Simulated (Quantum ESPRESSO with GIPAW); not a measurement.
# Why Al(2) and Al(1) differ in the NMR of Al₂O₃

Al₂O₃, trigonal, space group R3̄ (No. 148). GIPAW with PBEsol, as programmed for Quantum ESPRESSO, gave the shielding tensors, after the atoms had been relaxed in the given cell. The method adds up four parts: the currents of the core electrons, of the valence electrons as smooth waves, and two corrections for what these waves miss close to the nucleus, one diamagnetic and one paramagnetic.

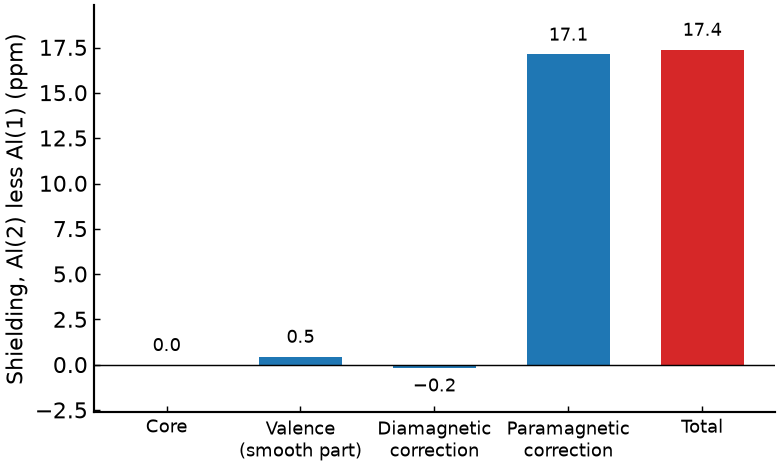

| site | neighbours | core | valence | diamagnetic corr. | paramagnetic corr. | shielding (ppm) |
| --- | --- | --- | --- | --- | --- | --- |
| Al(1) | six O at 1.83 to 2.01 Å | 765.9 | −20.2 | 2.3 | −225.5 | 522.5 |
| Al(3) | six O at 1.91 Å | 765.9 | −20.2 | 2.2 | −213.1 | 534.8 |
| Al(2) | six O at 1.91 Å | 765.9 | −19.8 | 2.1 | −208.4 | 539.8 |

Al(2) is shielded by 17.4 ppm more than Al(1). Most of this, 17.1 ppm, comes from the paramagnetic correction. The core part is that of the free atom and so the same on both. The paramagnetic part depends on how easily the field mixes filled with empty states around the atom, which is where neighbours and bonds tell. This is not the usual form of Al₂O₃, which has the space group R3̄c.

Unless a measurement is named, the values are calculated.

Wall times in the study that this comes from, which may hold more runs than are used here (PBEsol, Al2O3, 10 atoms, k-mesh 4×4×4, cutoff 55 Ry), all on 4 MPI ranks of Arm Neoverse V2, shared host:

| program | run | wall time |
| --- | --- | --- |
| Quantum ESPRESSO's pw.x | SCF | 41 s |
| Quantum ESPRESSO's gipaw.x | NMR shieldings | 4 min |

Each time is that of one step. Some steps read the files of earlier runs, which need not all be listed here.

[This study's Quantum ESPRESSO runs used a patched development version (8.0dev).]
